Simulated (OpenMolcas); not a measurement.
# Tc⁵⁺ among point charges: CASSCF and CASPT2 levels and susceptibility

How does a field of 5 point charges split the states of Tc⁵⁺, and what χT follows?

The numbers are computed with OpenMolcas 26.06 (state-averaged CASSCF and CASPT2, spin-orbit coupling by RASSI with atomic mean-field integrals), except any that are marked as measured or tabulated.

### Step 1. Starting point

- Species: Tc⁵⁺ (technetium, Z = 43, 38 electrons)
- Basis: ANO-RCC-VDZP [6s5p3d1f], 43 functions
- Scalar Hamiltonian: DKH2, point nucleus
- Inactive shells: 1s 2s 2p 3s 3p 3d 4s 4p
- Active space: 2 electrons in 5 orbitals (4d)
- Some configurations of this space: 4d2
- Orbitals: optimised for each spin and parity, averaged over all roots

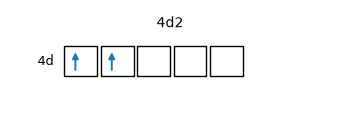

The shells outside the core, filled by Hund's rule for the drawing.

The ion sits among 5 point charges of -2 e arranged as a trigonal bipyramid (D3h), 1.65 Å from the ion, with the axial distance 1.947 Å.

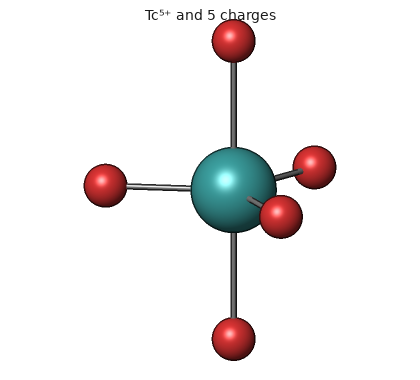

The ion and the point charges (red).

The work runs as a chain of OpenMolcas steps in one folder; each step below is one input file. Labels, J, g values, rates, χT and fits are worked out afterwards by a script from the matrices that RASSI stores.

### Step 2. Basis and integrals

File a.inp:

```
&GATEWAY
Coord
1

Tc 0.0 0.0 0.0
Basis=ANO-RCC-VDZP
Group=NoSym
NoMove
AngMom=0.0 0.0 0.0
AMFI
XField
5 Angstrom 0
1.650000 0.000000 0.000000 -2.000000
-0.825000 1.428942 0.000000 -2.000000
-0.825000 -1.428942 0.000000 -2.000000
0.000000 0.000000 1.947000 -2.000000
0.000000 0.000000 -1.947000 -2.000000
&SEWARD
```

Command:

```
$ OMP_NUM_THREADS=1 MOLCAS_MEM=1689 MOLCAS_PROJECT=a pymolcas a.inp > a.log
```

Output:

```text
Basis set label: TC.ANO-RCC...6S5P3D1F.

      Electronic valence basis set:
      ------------------
      Associated Effective Charge  43.000000 au
      Associated Actual Charge     43.000000 au
      Nuclear Model: Point charge

      Shell  nPrim  nBasis  Cartesian Spherical Contaminant
         s      21       6        X
         p      18       5        X
         d      13       3                 X
         f       6       1                 X
                  Relativistic Douglas-Kroll-Hess integrals:
                    - DKH order of Hamiltonian: 2
                    - DKH order of Properties : 0
                  Atomic mean-field integrals
```

### Step 3. Reference wave functions, triplets, 10 roots

File a.inp:

```
&RASSCF
FileOrb=start.orb
Symmetry=1
Spin=3
nActEl=2 0 0
Inactive=18
Ras2=5
CIRoot=10 10 1
SDav=10
CIMx=300
Iter=120 100
PrWF=0.3
OrbListing=Nothing
MaxOrb=0
>>> COPY $Project.JobIph JOB001
```

start.orb holds the contracted functions of the basis, ordered by shell, or the orbitals of the step before.

Output:

```text
Wave function specifications:
      -----------------------------

      Number of closed shell electrons          36
      Number of electrons in active shells       2
      Max number of holes in RAS1 space          0
      Max nr of electrons in RAS3 space          0
      Number of inactive orbitals               18
      Number of active orbitals                  5
      Number of secondary orbitals              20
      Spin quantum number                      1.0
      State symmetry                             1
Orbital specifications:
      -----------------------

      Symmetry species                           1
                                                 a
      Frozen orbitals                            0
      Inactive orbitals                         18
      Active orbitals                            5
      RAS1 orbitals                              0
      RAS2 orbitals                              5
      RAS3 orbitals                              0
      Secondary orbitals                        20
      Deleted orbitals                           0
      Number of basis functions                 43
      Number of CSFs                            10
      Number of root(s) required                10
      Iter CI   SX   CI       RASSCF       Energy    max ROT     max BLB   max BLB  Level Ln srch  Step   QN
          iter iter root      energy       change     param      element    value   shift minimum  type update
 Nr of preliminary CI iterations:   1
      Total energies have been shifted. Add                -4000.00 au
        1   1    8    0  -291.81316121    0.00E+00   2.61E-01*  16  29 1 -4.47E-01*  0.20   0.00    SX    NO
        2   1    8    0  -292.12981593   -3.17E-01*  2.95E-02   11  20 1 -5.11E-02*  0.27   0.00    SX    NO
        3   1    8    0  -292.13479712   -4.98E-03* -3.02E-03   16  23 1  6.68E-03*  0.28   0.00    SX    NO
        4   1    6    0  -292.13489610   -9.90E-05*  6.01E-04   17  19 1 -2.37E-03*  0.28   0.00    SX    NO
        5   1    5    0  -292.13490177   -5.68E-06*  2.43E-04   16  23 1  8.30E-04*  0.28   1.40    LS   YES
        6   1    5    0  -292.13490229   -5.13E-07*  6.26E-05   18  31 1 -2.82E-04*  0.28   1.00    QN   YES
        7   1    5    0  -292.13490237   -8.87E-08*  2.10E-05   17  19 1 -4.98E-05   0.28   1.26    QN   YES
        8   1    3    0  -292.13490238   -5.23E-09  -2.02E-06    9  31 1  3.33E-06   0.28   0.99    QN   YES
      Convergence after  8 iterations
        9   1    3    0  -292.13490238   -8.19E-12  -2.02E-06   16  29 1  5.19E-07   0.28   0.99    QN   YES
      Natural orbitals and occupation numbers for root  1
      sym 1:   0.043351   0.956649   0.000000   0.956649   0.043351
      Natural orbitals and occupation numbers for root  2
      sym 1:   0.500001   0.499999  -0.000000   0.500001   0.499999
      Natural orbitals and occupation numbers for root  3
      sym 1:   0.500001   0.500001  -0.000000   0.499999   0.499999
::    RASSCF root number  1 Total energy:  -4292.19448866
::    RASSCF root number  2 Total energy:  -4292.16404286
::    RASSCF root number  3 Total energy:  -4292.16399024
::    RASSCF root number  4 Total energy:  -4292.16178513
::    RASSCF root number  5 Total energy:  -4292.16178513
::    RASSCF root number  6 Total energy:  -4292.11991211
::    RASSCF root number  7 Total energy:  -4292.11991211
::    RASSCF root number  8 Total energy:  -4292.09598068
::    RASSCF root number  9 Total energy:  -4292.09598068
::    RASSCF root number 10 Total energy:  -4292.07114621
```

### Step 4. CASSCF: singlets, 15 roots

File a.inp:

```
&RASSCF
FileOrb=start.orb
Symmetry=1
Spin=1
nActEl=2 0 0
Inactive=18
Ras2=5
CIRoot=15 15 1
SDav=15
CIMx=300
Iter=120 100
PrWF=0.3
OrbListing=Nothing
MaxOrb=0
>>> COPY $Project.JobIph JOB002
```

Command:

```
$ OMP_NUM_THREADS=1 MOLCAS_MEM=1689 MOLCAS_PROJECT=a pymolcas a.inp > a.log
```

Output:

```text
Wave function specifications:
      -----------------------------

      Number of closed shell electrons          36
      Number of electrons in active shells       2
      Max number of holes in RAS1 space          0
      Max nr of electrons in RAS3 space          0
      Number of inactive orbitals               18
      Number of active orbitals                  5
      Number of secondary orbitals              20
      Spin quantum number                      0.0
      State symmetry                             1
Orbital specifications:
      -----------------------

      Symmetry species                           1
                                                 a
      Frozen orbitals                            0
      Inactive orbitals                         18
      Active orbitals                            5
      RAS1 orbitals                              0
      RAS2 orbitals                              5
      RAS3 orbitals                              0
      Secondary orbitals                        20
      Deleted orbitals                           0
      Number of basis functions                 43
      Number of CSFs                            15
      Number of root(s) required                15
      Iter CI   SX   CI       RASSCF       Energy    max ROT     max BLB   max BLB  Level Ln srch  Step   QN
          iter iter root      energy       change     param      element    value   shift minimum  type update
 Nr of preliminary CI iterations:   1
      Total energies have been shifted. Add                -4000.00 au
        1   1    7    0  -292.06944529    0.00E+00  -9.24E-03   20  33 1 -3.92E-03*  0.27   0.00    SX    NO
        2   1    6    0  -292.06968698   -2.42E-04* -9.69E-04   18  29 1 -2.42E-03*  0.27   0.00    SX    NO
        3   1    6    0  -292.06969258   -5.60E-06* -2.47E-04   17  30 1 -2.59E-04*  0.27   0.00    SX    NO
        4   1    5    0  -292.06969279   -2.11E-07* -5.43E-05   18  29 1 -7.36E-05   0.27   0.00    SX    NO
        5   1    4    0  -292.06969280   -9.58E-09  -1.71E-05   18  29 1 -1.17E-05   0.27   1.28    QN   YES
      Convergence after  5 iterations
        6   1    4    0  -292.06969280   -5.27E-10  -1.71E-05   10  21 1  5.31E-07   0.27   1.28    QN   YES
      Natural orbitals and occupation numbers for root  1
      sym 1:   0.030522   0.969484   0.000000   0.969484   0.030510
      Natural orbitals and occupation numbers for root  2
      sym 1:   0.000008   0.969484   0.030022   0.969484   0.031002
      Natural orbitals and occupation numbers for root  3
      sym 1:   0.549089   0.450911   0.549089   0.450911   0.000000
::    RASSCF root number  1 Total energy:  -4292.13199288
::    RASSCF root number  2 Total energy:  -4292.13199288
::    RASSCF root number  3 Total energy:  -4292.10780960
::    RASSCF root number  4 Total energy:  -4292.10780960
::    RASSCF root number  5 Total energy:  -4292.10552598
::    RASSCF root number  6 Total energy:  -4292.07977458
::    RASSCF root number  7 Total energy:  -4292.07901357
::    RASSCF root number  8 Total energy:  -4292.07213994
::    RASSCF root number  9 Total energy:  -4292.07213994
::    RASSCF root number 10 Total energy:  -4292.05003218
::    RASSCF root number 11 Total energy:  -4292.04769157
::    RASSCF root number 12 Total energy:  -4292.04769156
::    RASSCF root number 13 Total energy:  -4292.04147692
::    RASSCF root number 14 Total energy:  -4292.04147692
::    RASSCF root number 15 Total energy:  -4291.92882384
```

### Step 5. State interaction with spin-orbit coupling

File a.inp:

```
&RASSI
NrOfJobIphs=2 10 15
1 2 3 4 5 6 7 8 9 10
1 2 3 4 5 6 7 8 9 10 11 12 13 14 15
IphNames
JOB001
JOB002
EJob
SpinOrbit
DIPRint=1.0
SOCoupling=1000.0
Subsets=2
Property=9
'ANGMOM' 1 'ANGMOM' 2 'ANGMOM' 3 'MLTPL  1' 1 'MLTPL  1' 2 'MLTPL  1' 3
'AMFI' 1 'AMFI' 2 'AMFI' 3
SOProperty=3
'ANGMOM' 1 'ANGMOM' 2 'ANGMOM' 3
```

Output:

```text
SPIN-FREE ENERGIES:
  (Shifted by EMIN (a.u.) =      -4292.1944886617)

 SF State       Relative EMIN(au)   Rel lowest level(eV)    D:o, cm**(-1)      L_eff

     1             0.0000000000        0.0000000000              0.0000         2.9
     2             0.0304458037        0.8284725251           6682.0816         3.0
     3             0.0304984193        0.8299042688           6693.6293         3.0
     4             0.0327035353        0.8899085306           7177.5964         3.0
     5             0.0327035361        0.8899085517           7177.5965         3.0
    11             0.0624957847        1.7005969367          13716.2393         2.9
    12             0.0624957847        1.7005969367          13716.2393         2.9
     6             0.0745765494        2.0293312899          16367.6607         3.0
     7             0.0745765550        2.0293314434          16367.6619         3.0
    13             0.0866790643        2.3586574974          19023.8557         2.0
    14             0.0866790643        2.3586574974          19023.8557         2.0
    15             0.0889626779        2.4207977898          19525.0509         3.0
     8             0.0985079815        2.6805387335          21620.0029         1.0
     9             0.0985079823        2.6805387541          21620.0031         1.0
    16             0.1147140819        3.1215291894          25176.8308         4.0
    17             0.1154750904        3.1422372880          25343.8529         4.0
    18             0.1223487192        3.3292782542          26852.4400         4.0
    19             0.1223487197        3.3292782672          26852.4401         4.0
    10             0.1233424523        3.3563191088          27070.5392         1.2
    20             0.1444564838        3.9308611773          31704.5335         3.1
    21             0.1467970935        3.9945524116          32218.2380         3.3
    22             0.1467970987        3.9945525534          32218.2391         3.3
    23             0.1530117446        4.1636616826          33582.1962         3.9
    24             0.1530117446        4.1636616826          33582.1962         3.9
    25             0.2656648221        7.2291080869          58306.6889         0.8
     Dipole printing threshold changed to   1.00000000E+00

++ Dipole transition strengths (spin-free states):
   -----------------------------------------------
     for osc. strength at least  1.00000000E+00

  ( Max oscillator strength is only    1.8175180287030125E-005 )
--
Eigenvalues of complex Hamiltonian:
   -----------------------------------
  (Shifted by EMIN (a.u.) =      -4292.1944886617)

 SO State       Relative EMIN(au)   Rel lowest level(eV)    D:o, cm**(-1)     J-value

     1            -0.0027022459        0.0000000000              0.0000         2.7
     2            -0.0014782705        0.0333060687            268.6316         2.8
     3            -0.0014782705        0.0333060679            268.6316         2.8
     4             0.0214417624        0.6569919353           5298.9973         1.4
     5             0.0214417630        0.6569919520           5298.9975         1.4
     6             0.0299792010        0.8893074754           7172.7485         1.7
     7             0.0300309393        0.8907153459           7184.1038         1.7
     8             0.0302146194        0.8957135359           7224.4169         3.0
     9             0.0320725294        0.9462698419           7632.1810         3.4
    10             0.0322486191        0.9510614874           7670.8282         3.1
    11             0.0322486198        0.9510615070           7670.8284         3.1
    12             0.0340201975        0.9992685934           8059.6447         2.8
    13             0.0340201984        0.9992686158           8059.6449         2.8
    14             0.0378140986        1.1025059015           8892.3098         1.6
    15             0.0378140986        1.1025059015           8892.3098         1.6
    16             0.0627979516        1.7823511739          14375.6317         2.2
    17             0.0627979519        1.7823511820          14375.6318         2.2
    18             0.0691437564        1.9550293197          15768.3749         2.8
    19             0.0691437564        1.9550293202          15768.3749         2.8
    20             0.0754680528        2.1271221905          17156.3975         3.0
    21             0.0754680583        2.1271223419          17156.3987         3.0
    22             0.0793742118        2.2334141935          18013.7003         2.6
    23             0.0793869098        2.2337597230          18016.4872         2.6
    24             0.0861531679        2.4178789856          19501.5092         2.6
    25             0.0864277922        2.4253518948          19561.7823         1.8
    26             0.0864277923        2.4253518965          19561.7823         1.8
    27             0.0959861948        2.6854492785          21659.6091         1.0
    28             0.0974123566        2.7242571196          21972.6155         1.5
    29             0.0998318327        2.7900944176          22503.6291         1.2
    30             0.0998318333        2.7900944340          22503.6292         1.2
    31             0.1015375904        2.8365104498          22877.9997         1.2
    32             0.1015375904        2.8365104478          22877.9996         1.2
    33             0.1153946057        3.2135790449          25919.2630         2.8
    34             0.1161420390        3.2339177409          26083.3056         2.8
    35             0.1225877549        3.4093146058          27497.9767         3.8
    36             0.1225877553        3.4093146161          27497.9768         3.8
    37             0.1229363945        3.4188015729          27574.4943         2.1
    38             0.1243861166        3.4582505198          27892.6715         1.8
    39             0.1243861165        3.4582505184          27892.6715         1.8
    40             0.1461813044        4.0513277943          32676.1623         3.0
    41             0.1477234574        4.0932919143          33014.6258         2.7
Weights of the five most important spin-orbit-free states for each spin-orbit state.

 SO State  Total energy (au)           Spin-free states, spin, and weights
 -------------------------------------------------------------------------------------------------------
    1        -0.002702       1 1.0  0.9284    4 1.0  0.0336    5 1.0  0.0336   15 0.0  0.0039    9 1.0  0.0002
    2        -0.001478       1 1.0  0.9613    5 1.0  0.0345   14 0.0  0.0028   13 0.0  0.0005   19 0.0  0.0005
    3        -0.001478       1 1.0  0.9613    4 1.0  0.0345   13 0.0  0.0028   14 0.0  0.0005   18 0.0  0.0005
    4         0.021442       2 1.0  0.4824    3 1.0  0.4790   12 0.0  0.0225    6 1.0  0.0095    4 1.0  0.0027
    5         0.021442       2 1.0  0.4824    3 1.0  0.4790   11 0.0  0.0225    7 1.0  0.0095    5 1.0  0.0027
    6         0.029979       2 1.0  0.9915    6 1.0  0.0040    7 1.0  0.0040   17 0.0  0.0006    1 1.0  0.0000
    7         0.030031       3 1.0  0.9914    6 1.0  0.0040    7 1.0  0.0040   16 0.0  0.0006    1 1.0  0.0000
    8         0.030215       4 1.0  0.5000    5 1.0  0.5000    9 1.0  0.0000    8 1.0  0.0000    2 1.0  0.0000
    9         0.032073       4 1.0  0.4640    5 1.0  0.4640    1 1.0  0.0677   20 0.0  0.0034   10 1.0  0.0009
   10         0.032249       4 1.0  0.9265    1 1.0  0.0363    7 1.0  0.0132    6 1.0  0.0132   13 0.0  0.0078
   11         0.032249       5 1.0  0.9265    1 1.0  0.0363    7 1.0  0.0132    6 1.0  0.0132   14 0.0  0.0078
   12         0.034020       5 1.0  0.4808    4 1.0  0.4808    7 1.0  0.0169   11 0.0  0.0107    2 1.0  0.0053
```

These steps: 4.4 s of run time, 1 thread of Arm Neoverse V2, shared host.

Spin-free states, with their symmetry labels:

| state | degeneracy | E (cm-1) | free-ion L (%) |
| --- | --- | --- | --- |
| 3A2 | 1 | 0 | F (94) |
| 3A1 | 1 | 6682 | F (100) |
| 3A2 | 1 | 6694 | F (100) |
| 3E | 2 | 7178 | F (100) |
| 1E | 2 | 13716 | D (60) |
| 3E | 2 | 16368 | F (100) |
| 1E | 2 | 19024 | D (100) |
| 1A1 | 1 | 19525 | D (50) |
| 3E | 2 | 21620 | P (100) |
| 1A1 | 1 | 25177 | G (100) |
| 1A2 | 1 | 25344 | G (100) |
| 1E | 2 | 26852 | G (100) |
| 3A2 | 1 | 27071 | P (94) |
| 1A1 | 1 | 31705 | D (50) |
| 1E | 2 | 32218 | G (60) |
| 1E | 2 | 33582 | G (100) |
| 1A1 | 1 | 58307 | S (93) |

With spin-orbit coupling:

```tsv
E (cm-1)	Degeneracy	Label	2S+1	g
0.0	1	A1	3	
268.6	2	E	3	0.00 0.00 3.92
5299	2	E	3	0.00 0.00 2.03
7173	1	A2	3	
7184	1	A1	3	
7224	1	A2	3	
7632	1	A1	3	
7671	2	E	3	0.00 0.00 1.99
8060	2	E	3	0.00 0.00 5.87
8892	2	E	3	0.00 0.00 9.94
14376	2	E	1	0.00 0.00 4.03
15768	2	E	3	0.00 0.00 0.15
17156	2	E	3	0.00 0.00 3.97
18014	1	A1	3	
18016	1	A2	3	
19502	1	A1	1	
19562	2	E	1	0.00 0.00 1.83
21660	1	A2	3	
21973	1	A1	3	
22504	2	E	3	0.00 0.00 2.02
22878	2	E	3	0.00 0.00 5.92
25919	1	A1	1	
26083	1	A2	1	
27498	2	E	1	0.00 0.00 2.10
```

Labels of spin-orbit levels are those of the rotation subgroup (D3 for D3h). Principal g values are given for doublets only; a zero marks a field direction without first-order Zeeman splitting.

Powder χT (cm³ K/mol): 0.00 at 2 K, 0.01 at 5 K, 0.02 at 10 K, 0.04 at 20 K, 0.09 at 50 K, 0.19 at 100 K, 0.29 at 150 K, 0.36 at 200 K, 0.42 at 250 K, 0.46 at 300 K.

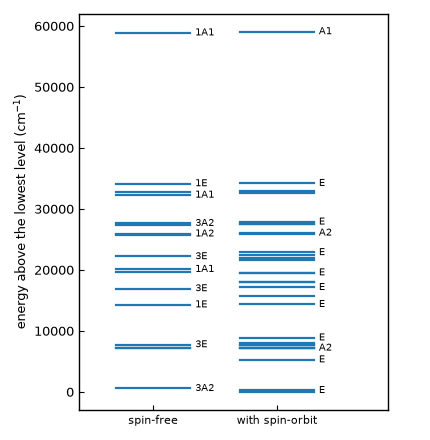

The states in the field without (left) and with (right) spin-orbit coupling.

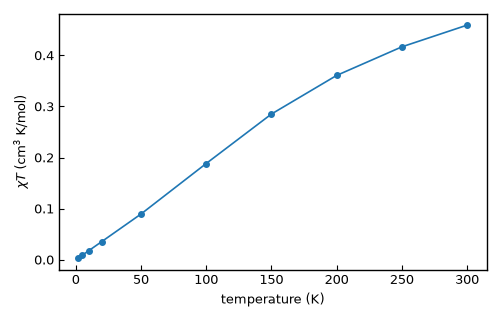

χT against temperature.

Orbitals of the lowest block (energies include the constant potential of the surroundings):

| shell | space | energy (hartree) | mean occupation | ⟨r²⟩ (bohr²) |
| --- | --- | --- | --- | --- |
| 1s | inactive | -776.8180 | 2.000 | 0.00155 |
| 2s | inactive | -113.2706 | 2.000 | 0.0262 |
| 2p | inactive | -101.1381 | 6.000 | 0.0207 |
| 3s | inactive | -20.5070 | 2.000 | 0.195 |
| 3p | inactive | -16.4058 | 6.000 | 0.199 |
| 3d | inactive | -9.7459 | 10.000 | 0.189 |
| 4s | inactive | -2.6014 | 2.000 | 1.25 |
| 4p | inactive | -1.3165 | 6.000 | 1.45 |
| 4d | RAS2 |  | 2.000 | 2.35 |

(Part 1 of 2 ends here.)
